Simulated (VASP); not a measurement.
**A series of single points on MnS**

System: MnS (4 atoms in the cell).
Method: Kohn-Sham DFT of a periodic cell, PBEsol, VASP PAW PBE potentials, recommended, spin-polarised (VASP 6.6.1).

The 7 runs differ only in the geometry, by an even scaling of the cell at fixed fractional positions. The structure derives from a Materials Project entry.

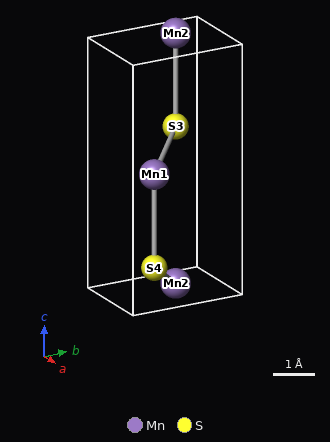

Figure 1. The structure of run 4 (ball-and-stick view of the cell of the calculation, seen slightly off an axis; atoms are numbered from 1 in the order of the input). An atom can appear more than once, as a periodic image.

## INCAR of run 4
```
PREC = Accurate
ENCUT = 520
EDIFF = 1E-7
ISMEAR = -1
SIGMA = 0.05
LREAL = False
LASPH = True
NELM = 120
ALGO = Normal
ISIF = 2
LWAVE = False
LCHARG = False
ISPIN = 2
MAGMOM = 4 4 0 0
LORBIT = 11
LMAXMIX = 4
GGA = PS
NBANDS = 31
```

## KPOINTS of run 4
```
Automatic mesh
0
Gamma
  8 8 4
```

## POSCAR of run 4
```
MnS
1.0
    3.9535769233      0.0000000000      0.0000000000
   -1.9767884617      3.4238980514      0.0000000000
    0.0000000000      0.0000000000      6.3425288600
Mn S
2 2
Direct
    0.6666666667      0.3333333333      0.4988446700
    0.3333333333      0.6666666667      0.9988446700
    0.3333333333      0.6666666667      0.6261543000
    0.6666666667      0.3333333333      0.1261543000
```

Command:
```bash
cat potpaw_PBE.64/Mn_pv/POTCAR potpaw_PBE.64/S/POTCAR > POTCAR
mpirun -np 1 vasp_std > vasp.out
```

Lattice vectors (Å) and fractional positions of run 4:
```
   3.953577    0.000000    0.000000
  -1.976788    3.423898    0.000000
   0.000000    0.000000    6.342529
Mn  0.666667  0.333333  0.498845
Mn  0.333333  0.666667  0.998845
S   0.333333  0.666667  0.626154
S   0.666667  0.333333  0.126154
```

Run 6 differs from it as follows:
```diff
-    3.9535769233      0.0000000000      0.0000000000
-   -1.9767884617      3.4238980514      0.0000000000
-    0.0000000000      0.0000000000      6.3425288600
+    4.0056036386      0.0000000000      0.0000000000
+   -2.0028018193      3.4689545085      0.0000000000
+    0.0000000000      0.0000000000      6.4259927585
```

## Results, with one run withheld

| run | volume per atom (Å³) | free energy per atom, from the lowest run given (meV) | pressure (GPa) |
| --- | --- | --- | --- |
| 1 | 20.176 | 9.51 | 2.63 |
| 2 | 20.606 | 3.64 | 1.66 |
| 3 | 21.035 | 0.42 | 0.64 |
| 4 | 21.464 | 0.00 | −0.41 |
| 5 | 21.893 | 2.36 | −1.42 |
| 6 | 22.323 | ? | ? |
| 7 | 22.752 | 14.81 | −3.29 |

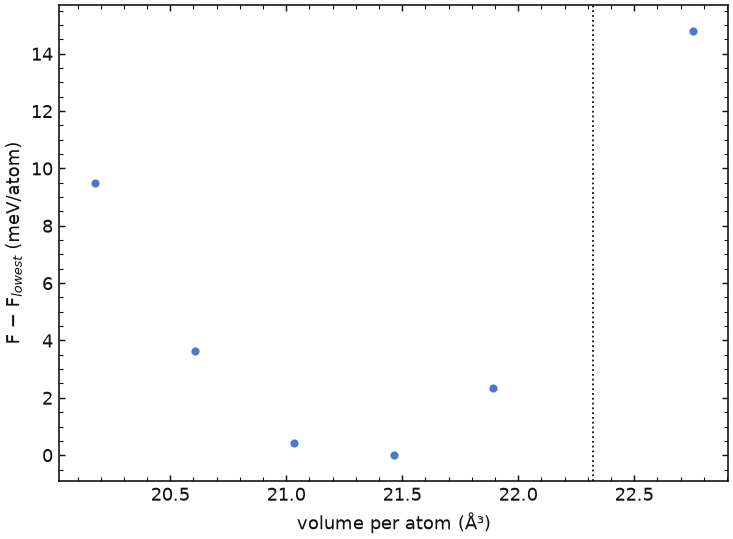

Figure 2. Free energy per atom of the runs given; the dotted line marks run 6.

Estimate the energy of run 6 from the others.

A cubic polynomial in V^(−2/3) (the Birch–Murnaghan form), fitted to the 6 runs given, misses them by at most 0.04 meV per atom. With x = V^(−2/3) − 0.13017 Å⁻², it reads F = −0.12975 + 77.16 x + 4.4462e+05 x² − 7.3147e+06 x³ (meV per atom). At run 6 it gives 7.28 meV per atom, and the run itself gives 7.34. The slope of the fit gives a pressure −dF/dV of −2.34 GPa there, and the run prints −2.37 GPa. The fit has its minimum at 21.314 Å³ per atom, where V d²F/dV² gives 50.5 GPa. Cell shape and fractional positions are held, so this is the stiffness under even scaling; the relaxed bulk modulus wasn't computed.

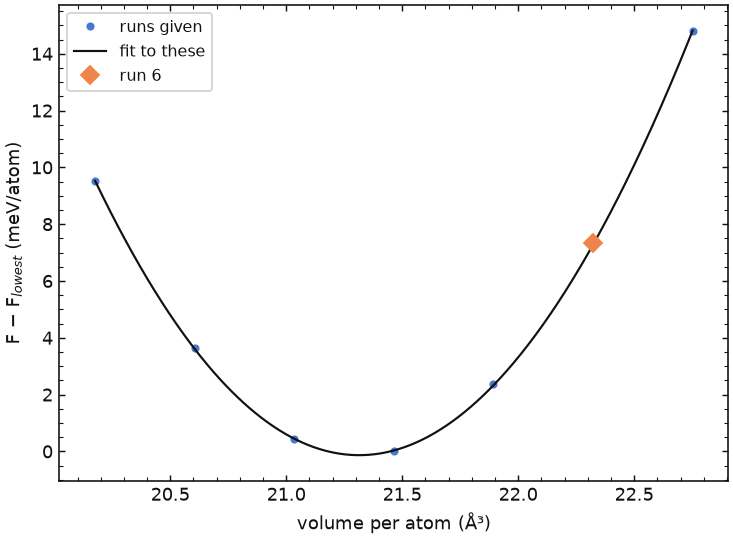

Figure 3. The fit and the withheld run.

## OSZICAR and lines of OUTCAR (run 6)
```
N       E                     dE             d eps       ncg     rms          rms(c)
DAV:   1     0.364491886091E+03    0.36449E+03   -0.20528E+04  3920   0.125E+03
DAV:   2    -0.492012983686E+01   -0.36941E+03   -0.34998E+03  3839   0.360E+02
DAV:   3    -0.312857740041E+02   -0.26366E+02   -0.25930E+02  4427   0.102E+02
DAV:   4    -0.318695885605E+02   -0.58381E+00   -0.58301E+00  4169   0.156E+01
DAV:   5    -0.318803375149E+02   -0.10749E-01   -0.10748E-01  4515   0.234E+00    0.151E+01
DAV:   6    -0.295944900204E+02    0.22858E+01   -0.15057E+01  4121   0.383E+01    0.153E+01
DAV:   7    -0.295151756285E+02    0.79314E-01   -0.22397E+00  3951   0.145E+01    0.875E+00
DAV:   8    -0.295122398417E+02    0.29358E-02   -0.13705E-01  4528   0.288E+00    0.472E+00
DAV:   9    -0.295012792748E+02    0.10961E-01   -0.41590E-02  3982   0.161E+00    0.534E-01
DAV:  10    -0.295051745229E+02   -0.38952E-02   -0.90623E-03  3979   0.604E-01    0.192E-01
DAV:  11    -0.295054410391E+02   -0.26652E-03   -0.80856E-04  4460   0.200E-01    0.154E-01
DAV:  12    -0.295055587001E+02   -0.11766E-03   -0.26408E-04  4098   0.859E-02    0.120E-01
DAV:  13    -0.295055968358E+02   -0.38136E-04   -0.23421E-05  4098   0.313E-02    0.702E-02
DAV:  14    -0.295056298198E+02   -0.32984E-04   -0.36827E-05  3902   0.354E-02    0.155E-02
DAV:  15    -0.295056337584E+02   -0.39386E-05   -0.32117E-06  4448   0.130E-02    0.371E-03
DAV:  16    -0.295056342440E+02   -0.48563E-06   -0.32684E-07  3405   0.319E-03    0.176E-03
DAV:  17    -0.295056346245E+02   -0.38046E-06   -0.33890E-07  3576   0.248E-03    0.792E-04
DAV:  18    -0.295056346370E+02   -0.12523E-07   -0.21837E-08  2953   0.900E-04
   1 F= -.29505635E+02 E0= -.29501661E+02  d E =-.794639E-02  mag=     9.9280
[... from OUTCAR:]
  free energy    TOTEN  =       -29.50563464 eV
  energy without entropy =      -29.49768824  energy(sigma->0) =      -29.50166144
 E-fermi :   4.3105     XC(G=0):  -9.4262     alpha+bet : -9.1996
  free  energy   TOTEN  =       -29.5056346370 eV
  energy  without entropy=      -29.4976882439  energy(sigma->0) =      -29.50166144
```

Wall times with 4 atoms in the input: PBEsol single point, 2.4 min; PBEsol equation of state (6 runs), 2.4 to 3 min each. They ran on one MPI rank of Intel Xeon Platinum 8488C (Sapphire Rapids). This isn't a like-for-like benchmark. The hosts were shared with other jobs.
